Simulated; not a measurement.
Li$_{4}$Fe$_{5}$SbO$_{12}$: field-gradient calculation (part 1 of 2)

System: Li$_{4}$Fe$_{5}$SbO$_{12}$ (C2/m, 22 atoms in the cell).
Method: DFT, PBE, plane-wave PAW, default files, scalar-relativistic, spin-polarised.

The structure derives from a Materials Project entry. Figures and captions count atoms from 1; the log counts them from 0 in places.

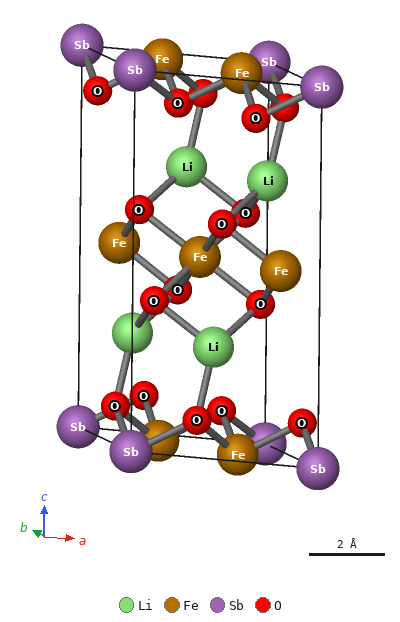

Figure 1. The input geometry (ball-and-stick view of the cell of the calculation, seen slightly off an axis). An atom can appear more than once, as a periodic image.

**Summary**

```tsv
quantity	value
outcome	converged
space group (tolerance 0.01 Å)	C2/m (12)
electrons treated	179
free energy	−36516.2109 eV
Fermi energy	8.205 eV
net moment of the cell	16.59 μB
integrated absolute moment	16.87 μB
pressure	−1.90 GPa
field gradient V_zz (10²¹ V/m²)	Li −0.0938, Li −0.0938, Li −0.0938, Li −0.0938, Fe 1.68, Fe 8.52, Fe −3.37, Fe 8.52 (the first 8 of 22 sites)
largest force (length of the vector)	0.585 eV/Å
hardware	2 threads of Arm Neoverse V2, 24 GiB of memory available, shared host
wall time	2 min (CPU time 4 min)
peak memory	1.2 GiB
```

The electronic state found may not be the lowest one. Warnings of the run: the field gradients leave out spin–orbit coupling; another magnetic order may lie lower.

**Input**
```yaml
crystal:
  lattice:
    - [2.593709, -4.506165, 0.0]
    - [2.593709, 4.506165, 0.0]
    - [-0.772995, 0.0, 10.390616]
  atoms:
    - { symbol: Li, position: [0.526523, 0.864491, 0.713901] }
    - { symbol: Li, position: [0.135509, 0.473477, 0.286099] }
    - { symbol: Li, position: [0.864491, 0.526523, 0.713901] }
    - { symbol: Li, position: [0.473477, 0.135509, 0.286099] }
    - { symbol: Fe, position: [0.163164, 0.836836, 0.5], spin: 5.0 }
    - { symbol: Fe, position: [0.334577, 0.665423, 0.0], spin: 5.0 }
    - { symbol: Fe, position: [0.5, 0.5, 0.5], spin: 5.0 }
    - { symbol: Fe, position: [0.665423, 0.334577, 0.0], spin: 5.0 }
    - { symbol: Fe, position: [0.836836, 0.163164, 0.5], spin: 5.0 }
    - { symbol: Sb, position: [0.0, 0.0, 0.0] }
    - { symbol: O, position: [0.354844, 0.014779, 0.096845] }
    - { symbol: O, position: [0.985221, 0.645156, 0.903155] }
    - { symbol: O, position: [0.47271, 0.818416, 0.391807] }
    - { symbol: O, position: [0.181584, 0.52729, 0.608193] }
    - { symbol: O, position: [0.836524, 0.836524, 0.607682] }
    - { symbol: O, position: [0.672511, 0.672511, 0.093407] }
    - { symbol: O, position: [0.327489, 0.327489, 0.906593] }
    - { symbol: O, position: [0.163476, 0.163476, 0.392318] }
    - { symbol: O, position: [0.818416, 0.47271, 0.391807] }
    - { symbol: O, position: [0.52729, 0.181584, 0.608193] }
    - { symbol: O, position: [0.014779, 0.354844, 0.096845] }
    - { symbol: O, position: [0.645156, 0.985221, 0.903155] }
magnetization:
  spin_polarized: true
kpoints:
  mp_grid: { grid: [5, 5, 2] }
scf:
  occupations: { method: fermi_dirac, width: 0.02 }
hamiltonian:
  xc: pbe
  pseudopotentials: { kind: paw }
output:
  forces: true
  stress: true
  populations: true
  efg:
    quadrupole_moments_barn: { Li: -0.0401, Fe: 0.16, Sb: -0.543, O: -0.02558 }
    contact_densities: true
```

Run as:
```bash
dft run input.yaml --threads 2 --pin off --max-ram 5120MiB --backend cpu --events-out ev --progress --plain --runs-dir out
```

**What the program printed**
```
Warning: where an SCF of this run starts from atoms to list the orders of its open shells, Fe (sites 4, 5, 6, 7, 8, from 0) starts with 4.00 μB on its 3d shell, in the place of the 5.00 μB that the deck gives it: its open shells can hold no more by Hund's first rule. To start from spheres of the given moment, type scf.initial_density.shell_occupations: []
Sb: output.efg is read without spin–orbit coupling, which moves field gradients at and beside such atoms by some per cent and up to a factor of two; PAW files take it under magnetization.noncollinear and magnetization.spin_orbit
Engine: dft, aarch64-unknown-linux-gnu
Pseudopotentials: kind: paw
Pseudopotential: Li, paw, valence charge 3, recommended cutoff 420 eV (normal), Li.paw
Pseudopotential: Fe, paw, valence charge 16, recommended cutoff 420 eV (normal), Fe.paw
Pseudopotential: Sb, paw, valence charge 15, recommended cutoff 420 eV (normal), Sb.paw
Pseudopotential: O, paw, valence charge 6, recommended cutoff 420 eV (normal), O.paw
Functional definition: PBE
  parameter kappa = 0.804
  parameter beta = 0.06672455060314922
  exchange = pbe_x(kappa = kappa, mu = beta*pi^2/3)
  correlation = pbe_c(beta = beta)
Crystal: 22 atoms, lattice volume = 242.884 Å³
Basis set: ecut = 420 eV, 4737 PW (Γ), exchange–correlation on 72×72×144 points (8 copies of the dense FFT grid, shifted against one another)
Bands: 124, of which v1, the nominal top of the filled ones, is band 90 counted from 1 (89 counted from 0)
Symmetry: 4 space group operations
Space group: C2/m (ITA 12), of the structure as read, at distance tolerance 6.2e-5 Å
Magnetic group: BNS 12.58 (UNI 65), of the structure as read, at distance tolerance 6.2e-5 Å
k-points: 18 of 50
Non-local potential: Li, projectors of the file, l = 0: 3, l = 1: 2, l = 2: 1
Non-local potential: Fe, projectors of the file, l = 0: 3, l = 1: 2, l = 2: 3, l = 3: 1
Non-local potential: Sb, projectors of the file, l = 0: 2, l = 1: 2, l = 2: 2, l = 3: 2
Non-local potential: O, projectors of the file, l = 0: 2, l = 1: 2, l = 2: 1
PAW form: soft (Blöchl's): semilocal exchange-correlation on the pseudo side does not see the compensation charge
PAW one-centre angular grid: Li, 110 points (default); XC on 64 Gauss nodes
PAW one-centre angular grid: Fe, 590 points (default); XC on 64 Gauss nodes
PAW one-centre angular grid: Sb, 590 points (default); XC on 64 Gauss nodes
PAW one-centre angular grid: O, 110 points (default); XC on 64 Gauss nodes
Initial density: superposition of atomic densities (chi_scale 0.1, normalization cell, long waves kept (reshape's long-wave potential 0.94 eV rms))
Starting moments: Σ|m| = 25 μB on 5 of 22 sites
Initial wavefunctions: pseudopotential atomic-orbital guess
Functional: x = pbe(κ = 0.804, μ = 0.2195149727645171), c = pbe(β = 0.06672455060314922)
SCF iter   1: F=—  HF=-36525.037844 eV  |F-HF|=—  |Δ(HF+E_count)|=         —  Δρ=1.23e-1 (↑8.49e-2 ↓1.23e-1)  dr2=2.51e2  dr2_m=3.77e0  M=15.658 μB ∫|m|=16.319 μB  β_m=0.30  ethr=3.10e-3  ⟨swp⟩=6.0  Hψ=16900  notcnv=0  defer=43
Mixer restart at iter 1: flushing history
preconditioner: auto → Kerker (q_TF=auto, 2.593 Å⁻¹)  [metal: Δε(μ)=0.005 eV  Ē_g=14.054 eV  σ=0.020 eV  W_gap=0.06  n_scr=68 (ndim 8)  ℏωp=27.3 eV  f_vac=0.044  D(μ)=21.53/eV (n_scr^D=272)]
spin=Collinear: Kerker preconditioning applied to the charge; magnetization (m = ρ↑ − ρ↓) channel mixes plain (no charge-response kernel on spin).
SCF iter   2: F=—  HF=-36521.098959 eV  |F-HF|=—  |Δ(HF+E_count)|=    3.94e0  Δρ=5.31e-2 (↑5.31e-2 ↓4.83e-2)  dr2=6.23e1  dr2_m=3.61e0  M=16.876 μB ∫|m|=17.594 μB  β_m=0.35  ethr=3.10e-3  ⟨swp⟩=2.8  Hψ=9196  notcnv=0  defer=780
SCF iter   3: F=—  HF=-36518.607252 eV  |F-HF|=—  |Δ(HF+E_count)|=    2.49e0  Δρ=5.59e-2 (↑4.59e-2 ↓5.59e-2)  dr2=2.57e1  dr2_m=4.60e0  M=14.726 μB ∫|m|=15.428 μB  β_m=0.21  ethr=3.10e-3  ⟨swp⟩=2.4  Hψ=5620  notcnv=0  defer=740
SCF iter   4: F=—  HF=-36517.282686 eV  |F-HF|=—  |Δ(HF+E_count)|=    1.32e0  Δρ=3.89e-2 (↑3.77e-2 ↓3.89e-2)  dr2=1.46e1  dr2_m=2.57e0  M=14.580 μB ∫|m|=15.170 μB  β_m=0.20  ethr=3.10e-3  ⟨swp⟩=2.0  Hψ=5878  notcnv=0  defer=744
SCF iter   5: F=—  HF=-36515.993953 eV  |F-HF|=—  |Δ(HF+E_count)|=    1.29e0  Δρ=3.28e-2 (↑2.50e-2 ↓3.28e-2)  dr2=3.64e0  dr2_m=1.22e0  M=13.889 μB ∫|m|=14.329 μB  β_m=0.42  ethr=3.10e-3  ⟨swp⟩=2.0  Hψ=5389  notcnv=0  defer=749
SCF iter   6: F=—  HF=-36516.012752 eV  |F-HF|=—  |Δ(HF+E_count)|=   1.88e-2  Δρ=2.16e-2 (↑1.37e-2 ↓2.16e-2)  dr2=8.41e-1  dr2_m=5.23e-1  M=14.025 μB ∫|m|=14.298 μB  β_m=0.55  ethr=2.03e-3  ⟨swp⟩=2.6  Hψ=8289  notcnv=0  defer=751
SCF iter   7: F=—  HF=-36516.083526 eV  |F-HF|=—  |Δ(HF+E_count)|=   7.08e-2  Δρ=1.24e-2 (↑8.96e-3 ↓1.24e-2)  dr2=3.24e-1  dr2_m=2.04e-1  M=14.230 μB ∫|m|=14.521 μB  β_m=0.71  ethr=4.70e-4  ⟨swp⟩=2.0  Hψ=5772  notcnv=0  defer=751
SCF iter   8: F=—  HF=-36516.106668 eV  |F-HF|=—  |Δ(HF+E_count)|=   2.31e-2  Δρ=1.04e-2 (↑8.58e-3 ↓1.04e-2)  dr2=1.96e-1  dr2_m=1.60e-1  M=14.861 μB ∫|m|=15.149 μB  β_m=0.72  ethr=1.81e-4  ⟨swp⟩=2.1  Hψ=6735  notcnv=0  defer=756
SCF iter   9: F=—  HF=-36516.529409 eV  |F-HF|=—  |Δ(HF+E_count)|=         —  Δρ=3.25e-2 (↑3.25e-2 ↓2.63e-2)  dr2=2.31e-1  dr2_m=1.75e0  M=16.325 μB ∫|m|=16.598 μB  β_m=1.00  ethr=1.10e-4  ⟨swp⟩=3.0  Hψ=8015  notcnv=0  defer=756  κ⁻¹=2.3e-4(r=7)
SCF iter  10: F=—  HF=-36516.183037 eV  |F-HF|=—  |Δ(HF+E_count)|=   3.46e-1  Δρ=1.54e-2 (↑6.67e-3 ↓1.54e-2)  dr2=7.21e-1  dr2_m=1.07e-1  M=15.736 μB ∫|m|=16.025 μB  β_m=0.72  ethr=2.79e-5  ⟨swp⟩=3.5  Hψ=9368  notcnv=0  defer=751
SCF iter  11: F=—  HF=-36516.265351 eV  |F-HF|=—  |Δ(HF+E_count)|=   8.23e-2  Δρ=1.87e-2 (↑1.87e-2 ↓8.75e-3)  dr2=2.77e-1  dr2_m=3.48e-1  M=16.202 μB ∫|m|=16.482 μB  β_m=0.49  ethr=2.79e-5  ⟨swp⟩=4.0  Hψ=10236  notcnv=0  defer=751
SCF iter  12: F=—  HF=-36516.203564 eV  |F-HF|=—  |Δ(HF+E_count)|=   6.18e-2  Δρ=1.09e-2 (↑1.09e-2 ↓9.78e-3)  dr2=8.04e-2  dr2_m=2.05e-1  M=16.313 μB ∫|m|=16.593 μB  β_m=0.07  ethr=2.79e-5  ⟨swp⟩=2.5  Hψ=8818  notcnv=0  defer=754
SCF iter  13: F=—  HF=-36516.206678 eV  |F-HF|=—  |Δ(HF+E_count)|=   3.11e-3  Δρ=8.08e-3 (↑8.08e-3 ↓7.79e-3)  dr2=6.03e-2  dr2_m=1.18e-1  M=16.318 μB ∫|m|=16.604 μB  β_m=0.17  ethr=2.79e-5  ⟨swp⟩=2.0  Hψ=5750  notcnv=0  defer=754
SCF iter  14: F=—  HF=-36516.210228 eV  |F-HF|=—  |Δ(HF+E_count)|=   3.55e-3  Δρ=4.76e-3 (↑4.76e-3 ↓4.28e-3)  dr2=3.91e-2  dr2_m=3.39e-2  M=16.537 μB ∫|m|=16.825 μB  β_m=0.42  ethr=2.79e-5  ⟨swp⟩=2.0  Hψ=7478  notcnv=0  defer=754
SCF iter  15: F=—  HF=-36516.204980 eV  |F-HF|=—  |Δ(HF+E_count)|=   5.25e-3  Δρ=7.93e-3 (↑7.58e-3 ↓7.93e-3)  dr2=3.50e-2  dr2_m=1.20e-1  M=16.782 μB ∫|m|=17.074 μB  β_m=0.38  ethr=2.18e-5  ⟨swp⟩=2.5  Hψ=8550  notcnv=0  defer=754  recentre
SCF iter  16: F=—  HF=-36516.211257 eV  |F-HF|=—  |Δ(HF+E_count)|=   6.28e-3  Δρ=2.31e-3 (↑2.31e-3 ↓2.18e-3)  dr2=1.50e-2  dr2_m=8.01e-3  M=16.605 μB ∫|m|=16.890 μB  β_m=0.61  ethr=1.96e-5  ⟨swp⟩=2.1  Hψ=8102  notcnv=0  defer=754
SCF iter  17: F=—  HF=-36516.210716 eV  |F-HF|=—  |Δ(HF+E_count)|=   5.40e-4  Δρ=5.71e-4 (↑4.64e-4 ↓5.71e-4)  dr2=2.21e-3  dr2_m=2.03e-4  M=16.619 μB ∫|m|=16.902 μB  β_m=0.64  ethr=8.39e-6  ⟨swp⟩=2.0  Hψ=6531  notcnv=0  defer=754
SCF iter  18: F=—  HF=-36516.210721 eV  |F-HF|=—  |Δ(HF+E_count)|=   4.82e-6  Δρ=3.78e-4 (↑3.08e-4 ↓3.78e-4)  dr2=5.87e-4  dr2_m=1.58e-4  M=16.599 μB ∫|m|=16.877 μB  β_m=0.82  ethr=1.23e-6  ⟨swp⟩=2.4  Hψ=7339  notcnv=0  defer=754
SCF iter  19: F=—  HF=-36516.210860 eV  |F-HF|=—  |Δ(HF+E_count)|=   1.39e-4  Δρ=2.49e-4 (↑2.37e-4 ↓2.49e-4)  dr2=3.81e-4  dr2_m=9.23e-5  M=16.592 μB ∫|m|=16.870 μB  β_m=0.91  ethr=3.28e-7  ⟨swp⟩=2.0  Hψ=4686  notcnv=0  defer=754
SCF iter  20: F=—  HF=-36516.210906 eV  |F-HF|=—  |Δ(HF+E_count)|=   4.65e-5  Δρ=1.11e-4 (↑1.10e-4 ↓1.11e-4)  dr2=1.25e-4  dr2_m=1.07e-5  M=16.589 μB ∫|m|=16.866 μB  β_m=0.85  ethr=2.13e-7  ⟨swp⟩=2.0  Hψ=5589  notcnv=0  defer=754
SCF iter  21: F=—  HF=-36516.210896 eV  |F-HF|=—  |Δ(HF+E_count)|=   9.68e-6  Δρ=1.22e-4 (↑4.74e-5 ↓1.22e-4)  dr2=4.05e-5  dr2_m=9.27e-6  M=16.594 μB ∫|m|=16.871 μB  β_m=0.93  ethr=6.99e-8  ⟨swp⟩=2.0  Hψ=7341  notcnv=0  defer=754
SCF iter  22: F=—  HF=-36516.210854 eV  |F-HF|=—  |Δ(HF+E_count)|=   4.23e-5  Δρ=8.34e-5 (↑2.53e-5 ↓8.34e-5)  dr2=3.70e-5  dr2_m=3.26e-6  M=16.592 μB ∫|m|=16.870 μB  β_m=0.96  ethr=2.27e-8  ⟨swp⟩=2.0  Hψ=4713  notcnv=0  defer=754
SCF iter  23: F=—  HF=-36516.210855 eV  |F-HF|=—  |Δ(HF+E_count)|=   5.62e-7  Δρ=3.15e-5 (↑1.36e-5 ↓3.15e-5)  dr2=6.94e-6  dr2_m=3.55e-7  M=16.591 μB ∫|m|=16.868 μB  β_m=0.97  ethr=2.07e-8  ⟨swp⟩=1.6  Hψ=4949  notcnv=0  defer=754
SCF iter  24: F=—  HF=-36516.210855 eV  |F-HF|=—  |Δ(HF+E_count)|=   1.14e-7  Δρ=1.49e-5 (↑6.96e-6 ↓1.49e-5)  dr2=7.07e-7  dr2_m=1.23e-7  M=16.589 μB ∫|m|=16.867 μB  β_m=0.98  ethr=3.88e-9  ⟨swp⟩=2.9  Hψ=7611  notcnv=0  defer=754
SCF iter  25: F=—  HF=-36516.210855 eV  |F-HF|=—  |Δ(HF+E_count)|=   1.77e-7  Δρ=1.13e-5 (↑8.30e-6 ↓1.13e-5)  dr2=6.32e-7  dr2_m=3.57e-8  M=16.589 μB ∫|m|=16.867 μB  β_m=0.87  ethr=3.95e-10  ⟨swp⟩=2.0  Hψ=7396  notcnv=0  defer=754
SCF iter  26: F=—  HF=-36516.210855 eV  |F-HF|=—  |Δ(HF+E_count)|=   3.93e-8  Δρ=6.33e-6 (↑4.47e-6 ↓6.33e-6)  dr2=1.57e-7  dr2_m=1.29e-8  M=16.590 μB ∫|m|=16.867 μB  β_m=0.78  ethr=3.53e-10  ⟨swp⟩=2.0  Hψ=7666  notcnv=0  defer=754
SCF iter  27: F=—  HF=-36516.210855 eV  |F-HF|=—  |Δ(HF+E_count)|=   1.60e-8  Δρ=2.77e-6 (↑1.32e-6 ↓2.77e-6)  dr2=2.59e-8  dr2_m=3.29e-9  M=16.590 μB ∫|m|=16.867 μB  β_m=0.89  ethr=8.78e-11  ⟨swp⟩=2.0  Hψ=7469  notcnv=0  defer=754
SCF iter  28: F=-36516.210855 eV  HF=-36516.210855 eV  |F-HF|=8.68e-8  |Δ(HF+E_count)|=   1.04e-8  Δρ=3.80e-6 (↑1.37e-6 ↓3.80e-6)  dr2=9.73e-8  dr2_m=5.44e-9  M=16.589 μB ∫|m|=16.867 μB  ethr=1.45e-11  ⟨swp⟩=11.8  Hψ=23522  notcnv=0
SCF 1 converged in 28 iterations: F = -36516.210855 eV  dr2 = 9.73e-8
  greatest PAW one-centre occupation: 1.003 electrons in one spin orbital (limit 2), on the Fe atom at site 8 (counted from 0), in its partial waves of l = 1
```

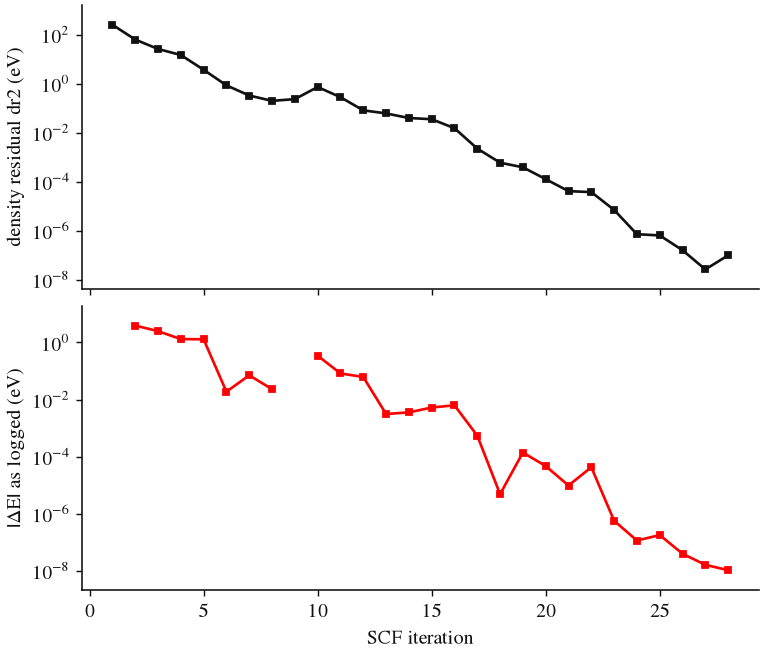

Figure 2. Convergence of the self-consistent field: density residual dr2 and size of the energy change against the SCF iteration. The residual falls unevenly and jumps up by a factor of two or more 2 times on the way down.

```
WARN: an SCF from ferrimagnetic starting moments (0.00, 0.00, 0.00, 0.00, 5.00, 5.00, -5.00, -5.00, 5.00, 0.00, 0.00, 0.00, 0.00, 0.00, 0.00, 0.00, 0.00, 0.00, 0.00, 0.00, 0.00, 0.00 Bohr magnetons, atom by atom) was not made, by what the run has read of turns of its moments that order reads lower: the deck asks for what bars it, or types moments that do (magnetization.spin_polarized, in the input reference, names some of the keys), or the run goes by scf.lower_state_search: light, the default, which as a rule tries one only behind a close that has lost an order of both signs, or on which an open d or half-filled 4f shell of a PAW file has lost a moment that was set nearer to Hund's than to what is left; or, under a Hubbard U, one that names an f shell that the input leaves bare beside given moments, or a larger moment for a shell of low spin that is given one. standard, with a start from the atoms, tries one behind each close (in a relaxation, ahead of its steps or at their end). To set out from that order, type those moments (crystal.atoms[].spin; where shells were raised to Hund's moment, beside crystal.symmetry.detect: false) under scf.lower_state_search: light. The bands of the close that named these starting moments, or of the one ahead of a search that led to it (under cold or Methfessel-Paxton smearing those of the Gaussian ahead of it) read a cost of -752.44 meV for the turn to them, carried on from a small turn (-752.44 by the pairs of d shells alone)
SCF converged after 28 iterations
Magnetization: 16.5894 μB (97.7947 up, 81.2053 down)
Absolute magnetization: 16.8717 μB (∫|ρ↑−ρ↓|, with the PAW one-centre terms)
Spin contamination: 0.0833 ħ² per cell (⟨S²⟩ above its minimum at these occupations)
Per-site moments (μB) at R_I (Å): [(0.007326066277724908, 0.8307034132356201), (0.0073260662777250175, 0.8307034132356204), (0.007326066277724961, 0.8307034132356201), (0.0073260662777250045, 0.8307034132356204), (3.7628441572493085, 0.8404650743637095), (0.861032203015693, 0.8084801565543532), (3.7160169176637754, 0.826612086830905), (0.861032203015693, 0.8084801565543532), (3.7628441572493077, 0.8404650743637095), (-0.00017983915795848803, 0.833057073900728), (-0.008278817196199344, 0.8185809480989539), (-0.00827881719619995, 0.818580948098954), (0.37812548262928763, 0.8307034132356204), (0.3781254826292873, 0.8307034132356201), (0.34798014306284863, 0.8266120868309053), (-0.0015972798936186065, 0.8084801565543532), (-0.0015972798936191562, 0.8084801565543533), (0.3479801430628489, 0.826612086830905), (0.37812548262928747, 0.8307034132356204), (0.37812548262928736, 0.8307034132356201), (-0.00827881719619947, 0.8185809480989539), (-0.008278817196199668, 0.818580948098954)]
Free energy (F): -36516.210855 eV
Harris-Foulkes:  -36516.210855 eV  (|F-HF|=8.68e-8)
Internal energy: -36516.197413 eV  (E = F + TS)
E sigma→0 (E₀):  -36516.204134 eV
Entropy (-TS):   -0.013442 eV (-0.611 meV/atom)
Fermi energy:    8.204561 eV
--- Per-component energies (eV) ---
  E_band       = -2513.499350
  E_kinetic    = 4094.372724
  E_local      = -24874.252922  (includes V_loc(G=0)·N_el)
  E_nonlocal   = 1931.604694
  E_hartree    = 10413.226592
  E_xc         = -1644.114004
  E_vxc        = -2024.300797  (∫ρ·V_xc dr)
  E_paw        = -13391.587711  (= ΣΔE_a)
  E_vpaw       = -2467.393143  (= ΣTr[D̂ρ^β])
  E_aug_tail   = 0.032739  (compensation charges beyond the density's cutoff)
  E_ewald      = -13045.479526
  E_smearing   = -0.013442  (= −TS)
  E_closure    = 0.000000  (closes the sum)
  Σ components = -36516.210855   (vs F -36516.210855, Δ=0.00e0)
--- Forces (eV/Å), atoms counted from 1 ---
  atom   1  Li     0.05378053     0.02495246     0.05127256
  atom   2  Li    -0.05378053     0.02495246    -0.05127256
  atom   3  Li     0.05378053    -0.02495246     0.05127256
  atom   4  Li    -0.05378053    -0.02495246    -0.05127256
  atom   5  Fe     0.00000000    -0.04564375    -0.00000000
  atom   6  Fe     0.00000000    -0.15640184    -0.00000000
  atom   7  Fe    -0.00000000     0.00000000     0.00000000
  atom   8  Fe    -0.00000000     0.15640184     0.00000000
  atom   9  Fe    -0.00000000     0.04564375     0.00000000
  atom  10  Sb     0.00000000     0.00000000     0.00000000
  atom  11  O      0.30315307    -0.40190476    -0.06053964
  atom  12  O     -0.30315307    -0.40190476     0.06053964
  atom  13  O     -0.08701273     0.07186285    -0.05087508
  atom  14  O      0.08701273     0.07186285     0.05087508
  atom  15  O     -0.15851444    -0.00000000    -0.05333628
  atom  16  O     -0.54108451    -0.00000000    -0.22319779
  atom  17  O      0.54108451     0.00000000     0.22319779
  atom  18  O      0.15851444     0.00000000     0.05333628
  atom  19  O     -0.08701273    -0.07186285    -0.05087508
  atom  20  O      0.08701273    -0.07186285     0.05087508
  atom  21  O      0.30315307     0.40190476    -0.06053964
  atom  22  O     -0.30315307     0.40190476     0.06053964
  max |Σ_I F_I| component: 2.78e-17 eV/Å
```
